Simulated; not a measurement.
# BN: converging an optical spectrum

Aim: the cheapest settings that give the static response of BN within 1 % of the best run.

Method: DFT, PBE, plane-wave PAW, default files, scalar-relativistic, independent-particle optical response without local fields.

The database entry behind the starting cell has ideal inner coordinates that were not refined, so it need not match the best structure at ambient conditions.

## (1) The structure

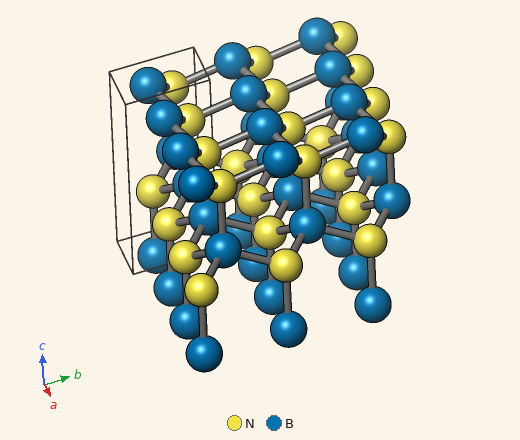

Start, viewed slightly off an axis; nitrogen yellow, boron blue. 4×3×1 cells are drawn. Some periodic images of atoms are drawn too.

## (2) Ground state and bands

First the ground state: is it a metal or has it a gap?

input.yaml

```yaml
crystal:
  lattice:
    - [2.536, 0.0, 0.0]
    - [-1.268, 2.196240424, 0.0]
    - [0.0, 0.0, 4.199]
  atoms:
    - { symbol: "N", position: [0.3333333333, 0.6666666667, 0.875] }
    - { symbol: "N", position: [0.6666666667, 0.3333333333, 0.375] }
    - { symbol: B, position: [0.3333333333, 0.6666666667, 0.5] }
    - { symbol: B, position: [0.6666666667, 0.3333333333, 0.0] }
kpoints:
  mp_grid: { grid: [10, 10, 5] }
  band_path:
    path:
      - [[0.0, 0.0, 0.0], [0.5, 0.0, 0.0], [0.33333333, 0.33333333, 0.0], [0.0, 0.0, 0.0], [0.0, 0.0, 0.5], [0.5, 0.0, 0.5], [0.33333333, 0.33333333, 0.5], [0.0, 0.0, 0.5]]
      - [[0.5, 0.0, 0.5], [0.5, 0.0, 0.0]]
      - [[0.33333333, 0.33333333, 0.0], [0.33333333, 0.33333333, 0.5]]
    npoints: 5
scf:
  occupations: { method: fermi_dirac, width: 0.05 }
  n_extra_bands: 8
hamiltonian:
  xc: pbe
  pseudopotentials: { kind: paw }
output:
  forces: true
  stress: true
  populations: true
  write_bands: true
```

Run with:

```sh
> dft run input.yaml --threads 4 --pin off --max-ram 8192MiB --backend cpu --events-out ev --progress --plain --runs-dir out
```

What it wrote:

```text
[...]
Crystal: 4 atoms, lattice volume = 23.387 Å³
Basis set: ecut = 420 eV, 465 PW (Γ), exchange–correlation on 36×36×60 points (8 copies of the dense FFT grid, shifted against one another)
Bands: 16, of which v1, the nominal top of the filled ones, is band 8 counted from 1 (7 counted from 0)
[...]
Space group: P63mc (ITA 186), of the structure as read, at distance tolerance 2.9e-5 Å
k-points: 42 of 500 (time reversal used)
[...]
preconditioner: auto → none  [insulator: Δε(μ)=5.397 eV  Ē_g=20.199 eV  σ=0.050 eV  W_gap=1.00  n_scr=2 (ndim 8)  ℏωp=30.7 eV  f_vac=0.000  D(μ)=0.00/eV (n_scr^D=0)  ε∞_Penn≈3.3]
[...]
SCF 1 converged in 6 iterations: F = -1084.470725 eV  dr2 = 3.20e-11
[...]
SCF converged after 6 iterations
Free energy (F): -1084.470725 eV
[...]
Fermi energy:    14.175199 eV
[...]
```

Elapsed: 0.63 s, on 4 threads of Arm Neoverse V2, shared host; peak memory 0.29 GiB; 2.1 s of CPU time.

There is a gap, 5.22 eV on the path, so no carriers' term is needed. The cell is left with a pressure of 8.0 GPa and forces up to 0.06 eV/Å, as it stands unrelaxed at this level.

## (3) Spectrum

With the density converged, the vertical transitions are summed over the zone.

input.yaml, the sections that differ from step 2:

```yaml
kpoints:
  mp_grid: { grid: [10, 10, 5] }
scf:
  occupations: { method: fixed }
output:
  optics:
    e_range: [0, 15]
    de: 0.05
    sigma: 0.15
    nscf_kmesh: { grid: [15, 15, 8] }
    bands: { spectra_wanted_up_to: 15 }
# crystal, hamiltonian: as in step 2
```

What it wrote:

```text
[...]
Crystal: 4 atoms, lattice volume = 23.387 Å³
Basis set: ecut = 420 eV, 465 PW (Γ)
Bands: 12, of which v1, the nominal top of the filled ones, is band 8 counted from 1 (7 counted from 0)
[...]
k-points: 42 of 500 (time reversal used)
[...]
SCF 1 converged in 7 iterations: F = -1084.470713 eV  dr2 = 8.34e-13
[...]
SCF converged after 7 iterations
Free energy (F): -1084.470713 eV
[...]
Fermi energy:    11.493935 eV
[...]
(head of the table of spectra)
# eps_inf(xx yy zz) = 4.651588 4.651588 4.820438
# eps_inf_bands = all
# eps_inf_summed_bands(xx yy zz) = 4.564092 4.564092 4.737906
# eps_inf_completed(xx yy zz) = 4.651588 4.651588 4.820438
# k_sum = mesh_cells
# eps2_relative_error = 0.0011
# eps_inf_relative_error = 0.0052
# f_sum_n_eff(xx yy zz) = 11.982007 11.982007 12.106730 of n_electrons = 16.000000
# f_sum_n_eff_momentum_only(xx yy zz) = 13.120124 13.120124 13.184665
# n_bands = 20
# n_bands_set_by = photon_energy
# valid_up_to_ev = 23.281052
# evaluated_top_ev = 46.100000
# all_electron_strengths = true
# band_completion = completed
# lanczos_steps = 5
# wanted_up_to_ev = 15.000000
# change_inside_cells = 0.0002 (estimated)
```

Run time: 7.6 s. Hardware: 4 threads; peak memory 0.61 GiB.

The Im ε has structure finer than the step of the table below, so its rows give means over 1 eV, whole bins alone (the curve runs from 0 to 15 eV). Peaks (eV: height): E ∥ x or y 10.8: 18.0; E ∥ z 10.7: 15.4, 13.6: 9.93.

The Im ε by photon energy; means over each step:

| photon energy (eV) | E ∥ x or y | E ∥ z |
| --- | --- | --- |
| 7 | 0 | 0 |
| 8 | 0.00721 | 0.0314 |
| 9 | 0.690 | 2.73 |
| 10 | 5.14 | 10.3 |
| 11 | 14.8 | 13.6 |
| 12 | 12.3 | 8.61 |
| 13 | 8.14 | 8.40 |
| 14 | 8.07 | 8.19 |

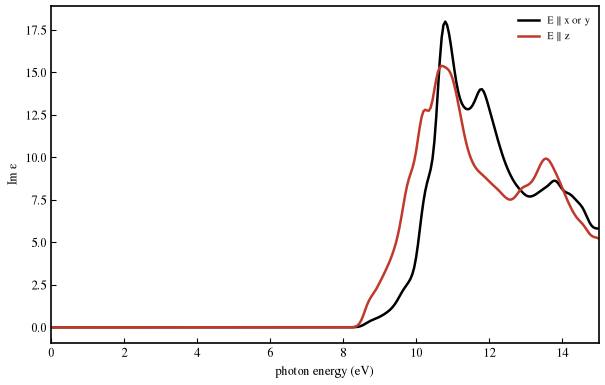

Im ε, plotted against photon energy.

## (4) K-mesh of the sum at mesh points

A plain sum over mesh points converges slowly, because sharp features of the joint density of states are sampled at few places.

Changes to input.yaml since step 3:

```diff
@@ -22,3 +22,4 @@
     sigma: 0.15
-    nscf_kmesh: { grid: [15, 15, 8] }
+    nscf_kmesh: { grid: [6, 6, 3] }
+    kdotp_interpolation: "off"
     bands: { spectra_wanted_up_to: 15 }
```

The other runs of the series differ from it in this setting alone.

| k-mesh of the sum at mesh points | electronic dielectric constant ε∞, mean over x, y and z (by symmetry where fewer were run) | against the last (%) | curve against the last (%) | time | memory (GiB) |
| --- | --- | --- | --- | --- | --- |
| 6×6×3 | 4.778 | +1.48 | 41.6 | 1.1 s | 0.26 |
| 8×8×4 | 4.715 | +0.15 | 25.0 | 1.3 s | 0.27 |
| 11×11×6 | 4.708 | +0.01 | 16.2 | 1.7 s | 0.28 |
| 15×15×8 | 4.708 | +0.00 | 11.8 | 2.6 s | 0.33 |
| 20×20×10 | 4.708 | +0.00 | 7.8 | 4.1 s | 0.4 |
| 27×27×14 | 4.708 | +0.00 | 0.0 | 8.2 s | 0.59 |

The curve's departure is the area between Im ε of a run and of the last, over the area under the last, as far as both reach. Times are for 4 threads of Arm Neoverse V2, shared host.

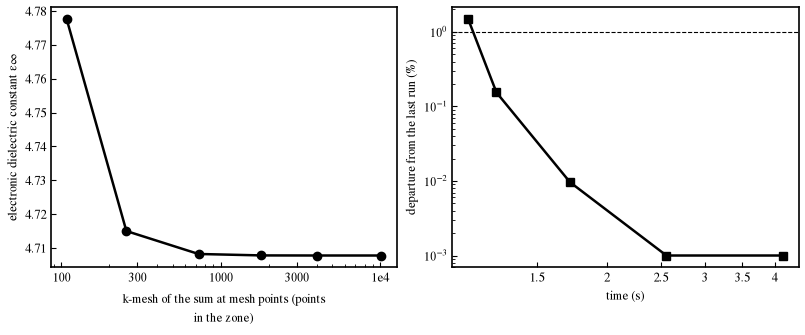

The result against the k-mesh of the sum at mesh points, and its departure from the last run against time; the dashed line marks 1 %.

The Im ε, E ∥ x or y has structure finer than the step of the table below, so its rows give means over 1 eV, whole bins alone (the curve runs from 0 to 15 eV). Peaks (eV: height): 6×6×3 10.7: 36.5, 11.4: 18.8, 13.8: 15.0; 15×15×8 10.7: 15.9, 11.2: 18.2; 27×27×14 10.8: 18.6.

The runs together, line E ∥ x or y. Table of Im ε, E ∥ x or y by photon energy; means over each step:

| photon energy (eV) | 6×6×3 | 15×15×8 | 27×27×14 |
| --- | --- | --- | --- |
| 7 | 0 | 0 | 0 |
| 8 | 0.0259 | 0.00922 | 0.00724 |
| 9 | 0.866 | 0.678 | 0.687 |
| 10 | 5.63 | 5.35 | 5.16 |
| 11 | 18.4 | 15.0 | 14.9 |
| 12 | 9.36 | 11.9 | 12.2 |
| 13 | 5.53 | 8.03 | 8.07 |
| 14 | 8.02 | 8.14 | 8.10 |

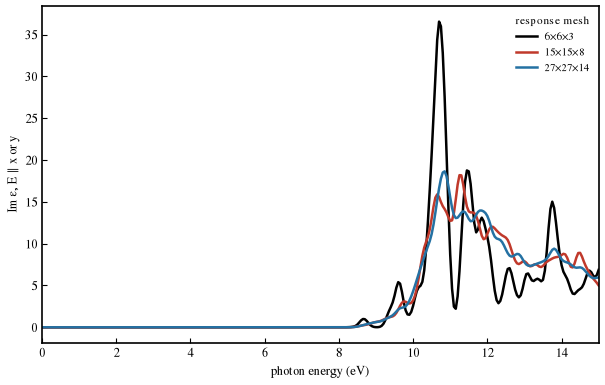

Im ε, E ∥ x or y against photon energy.

From 8×8×4 on, the result stays within 1 % of the last run, at 15 % of its time. The curve still moves by 8 % between the last two runs.

## (5) K-mesh with k·p interpolation

Interpolation inside the mesh's cells should converge on much coarser meshes.

Changes to input.yaml since step 4:

```diff
@@ -23,3 +23,2 @@
     nscf_kmesh: { grid: [6, 6, 3] }
-    kdotp_interpolation: "off"
     bands: { spectra_wanted_up_to: 15 }
```

The other runs of the series differ from it in this setting alone.

| k-mesh with k·p interpolation | electronic dielectric constant ε∞, mean over x, y and z (by symmetry where fewer were run) | against the last (%) | main peak (eV) | curve against the last (%) | time | memory (GiB) |
| --- | --- | --- | --- | --- | --- | --- |
| 6×6×3 | 4.708 | +0.01 | 10.80 | 0.1 | 2.9 s | 0.37 |
| 9×9×4 | 4.708 | -0.01 | 10.80 | 0.0 | 6.3 s | 0.43 |
| 12×12×6 | 4.707 | -0.02 | 10.80 | 0.0 | 14 s | 0.51 |
| 15×15×8 | 4.708 | -0.01 | 10.80 | 0.0 | 7.6 s | 0.61 |
| 21×21×11 | 4.708 | +0.00 | 10.80 | 0.0 | 16 s | 0.88 |

Times are for 4 threads of Arm Neoverse V2, shared host.

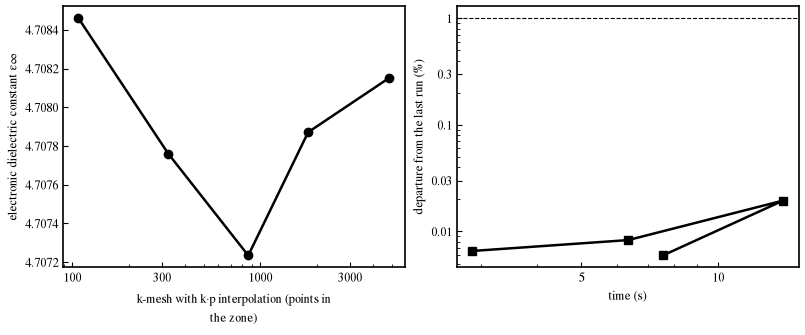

The result against the k-mesh with k·p interpolation, and its departure from the last run against time; the dashed line marks 1 %.

The runs together, line E ∥ x or y. Table of Im ε, E ∥ x or y by photon energy; read off at these points:

| photon energy (eV) | 6×6×3 | 12×12×6 = 21×21×11 |
| --- | --- | --- |
| 8.0 | 0 | 0 |
| 9.0 | 0.616 | 0.614 |
| 10.0 | 4.11 | 4.10 |
| 10.8 | 18.0 | 18.0 |
| 11.0 | 15.9 | 15.9 |
| 12.0 | 12.9 | 12.9 |
| 13.0 | 7.80 | 7.78 |
| 14.0 | 8.13 | 8.14 |
| 15.0 | 5.80 | 5.81 |

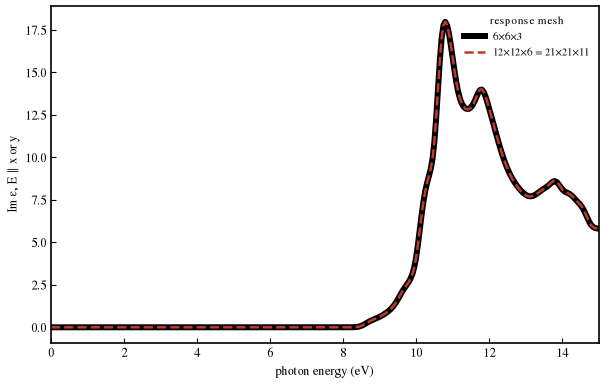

Im ε, E ∥ x or y against photon energy.

Even the cheapest run, 6×6×3, lies within 1 % of the last. The whole curve is within 5 % from 6×6×3 on.

## (6) Number of bands

Each empty band adds transitions at higher energy and a little to the static response.

Changes to input.yaml since step 5:

```diff
@@ -22,3 +22,3 @@
     sigma: 0.15
-    nscf_kmesh: { grid: [6, 6, 3] }
-    bands: { spectra_wanted_up_to: 15 }
+    nscf_kmesh: { grid: [15, 15, 8] }
+    bands: { spectra_wanted_up_to: 6 }
```

The other runs of the series differ from it in this setting alone.

| number of bands | ε∞ from the summed bands alone | against the last (%) | time | memory (GiB) |
| --- | --- | --- | --- | --- |
| 13 bands | 4.152 | -11.55 | 6.1 s | 0.49 |
| 16 bands | 4.448 | -5.24 | 6.4 s | 0.55 |
| 20 bands | 4.622 | -1.54 | 7.6 s | 0.61 |
| 28 bands | 4.68 | -0.30 | 9.7 s | 0.68 |
| 37 bands | 4.694 | +0.00 | 13 s | 0.75 |

Times are for 4 threads of Arm Neoverse V2, shared host.

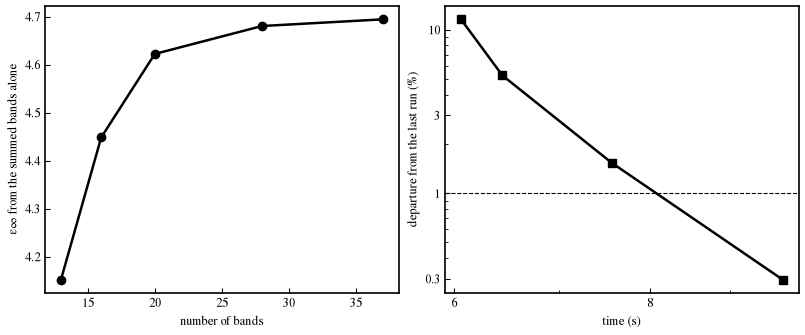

The result against the number of bands, and its departure from the last run against time; the dashed line marks 1 %.

The runs together, line E ∥ x or y. Im ε, E ∥ x or y against photon energy; read off at these points:

| photon energy (eV) | 13 bands | 20 bands = 37 bands |
| --- | --- | --- |
| 8.0 | 0 | 0 |
| 8.5 | 0.0845 | 0.0848 |
| 9.0 | 0.614 | 0.615 |
| 9.5 | 1.64 | 1.64 |
| 10.0 | 4.10 | 4.10 |

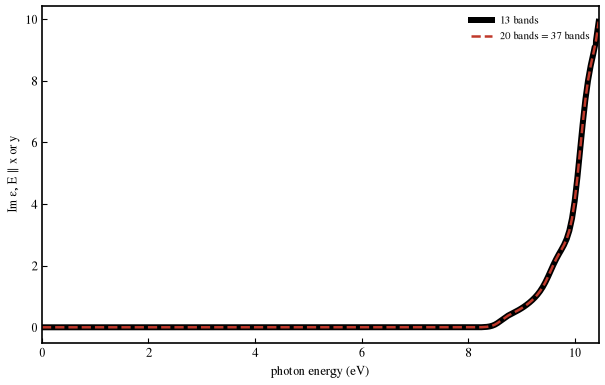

Im ε, E ∥ x or y, plotted against photon energy.

From 28 bands on, the result stays within 1 % of the last run, at 77 % of its time. With the program's estimate for the higher bands added, the runs give 4.708 to 4.710, so the estimate removes most of this error.

## (7) Basis size

The basis has to describe filled and empty states alike.

Changes to input.yaml since step 6:

```diff
@@ -17,2 +17,4 @@
   pseudopotentials: { kind: paw }
+basis:
+  ecutwfc: 230.0
 output:
@@ -23,2 +25,2 @@
     nscf_kmesh: { grid: [15, 15, 8] }
-    bands: { spectra_wanted_up_to: 6 }
+    bands: { spectra_wanted_up_to: 15 }
```

The other runs of the series differ from it in this setting alone.

| basis size | electronic dielectric constant ε∞, mean over x, y and z (by symmetry where fewer were run) | against the last (%) | main peak (eV) | curve against the last (%) | time | memory (GiB) |
| --- | --- | --- | --- | --- | --- | --- |
| 230 eV | 4.733 | +0.54 | 10.78 | 4.6 | 6 s | 0.59 |
| 290 eV | 4.707 | -0.03 | 10.81 | 0.7 | 6.4 s | 0.6 |
| 360 eV | 4.71 | +0.03 | 10.80 | 0.2 | 7 s | 0.61 |
| 420 eV | 4.708 | -0.01 | 10.80 | 0.0 | 7.6 s | 0.61 |
| 520 eV | 4.709 | +0.00 | 10.80 | 0.0 | 8.7 s | 0.64 |
| 670 eV | 4.708 | +0.00 | 10.80 | 0.0 | 10 s | 0.66 |

Times are for 4 threads of Arm Neoverse V2, shared host.

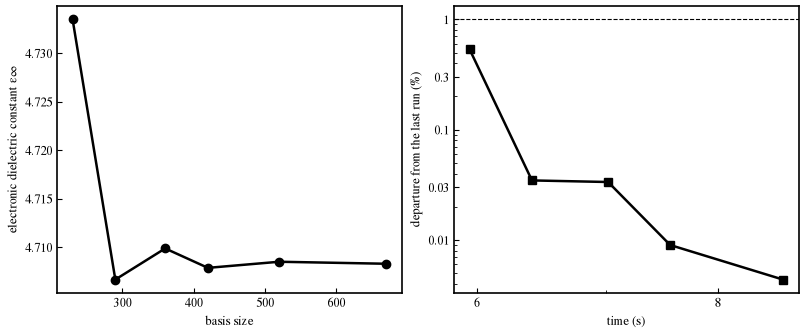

The result against the basis size, and its departure from the last run against time; the dashed line marks 1 %.

Even the cheapest run, 230 eV, lies within 1 % of the last. The whole curve is within 5 % from 230 eV on.

## (8) K-mesh of the static perturbation run

This series holds local fields and the functional's kernel, unlike the sums above. Perturbation theory needs no empty bands, but the field response converges with the mesh more slowly than the energy.

input.yaml, the sections that differ from step 7:

```yaml
kpoints:
  mp_grid: { grid: [6, 6, 3] }
dielectric:
  field_mesh: kpoints
# crystal, scf, hamiltonian: as in step 7
# basis: removed
# output: removed
```

The other runs of the series differ from it in this setting alone.

| k-mesh of the static perturbation run | electronic dielectric constant ε∞, mean over x, y and z (by symmetry where fewer were run) | against the last (%) | time | memory (GiB) |
| --- | --- | --- | --- | --- |
| 6×6×3 | 4.562 | -0.89 | 1.1 s | 0.29 |
| 7×7×4 | 4.591 | -0.27 | 1.6 s | 0.31 |
| 10×10×5 | 4.602 | -0.03 | 3.5 s | 0.38 |
| 14×14×7 | 4.604 | +0.00 | 8.8 s | 0.59 |

Times are for 4 threads of Arm Neoverse V2, shared host.

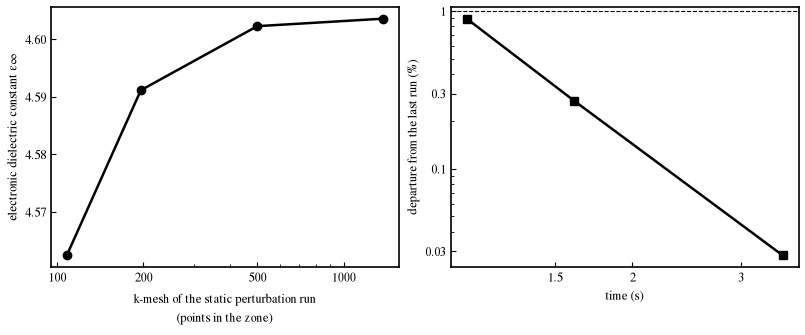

The result against the k-mesh of the static perturbation run, and its departure from the last run against time; the dashed line marks 1 %.

Even the cheapest run, 6×6×3, lies within 1 % of the last.

## (9) Results

- k-mesh of the sum at mesh points: 8×8×4 (4.715, 1.3 s)
- k-mesh with k·p interpolation: 6×6×3 (4.708, 2.9 s)
- number of bands: 28 bands (4.680, 9.7 s)
- basis size: 230 eV (4.733, 6 s)
- k-mesh of the static perturbation run: 6×6×3 (4.562, 1.1 s)

Settings that hold the static response within 1 %: number of bands (summed bands alone): 28 bands; k-mesh of the sum at mesh points: 8×8×4; k-mesh of the static perturbation run: 6×6×3; basis size: 230 eV; k-mesh with k·p interpolation: 6×6×3. The static response is most sensitive to the number of bands (summed bands alone), where the cheapest run is off by 11.5 %. For the whole curve within 5 %: k-mesh with k·p interpolation: 6×6×3; basis size: 230 eV. Converging each setting alone doesn't prove that they hold together. Convergence concerns the numerics only. In the base spectrum excitons and phonon-assisted transitions are missing, and so are local fields; PBE gaps are as a rule too small, which pulls the onset down and ε∞ up. In the base run ε includes the program's bounded estimate of what the bands above those summed add.

[Logs are printed without paths, hosts, clocks, repeated set-up lines and the standing remarks that a program may print on its own settings, such as how far it seeks lower states.]

[Hosts, paths, dates, database ids (printed as entryN), source tags and the programs' standing remarks are cut or masked in the printed files.]
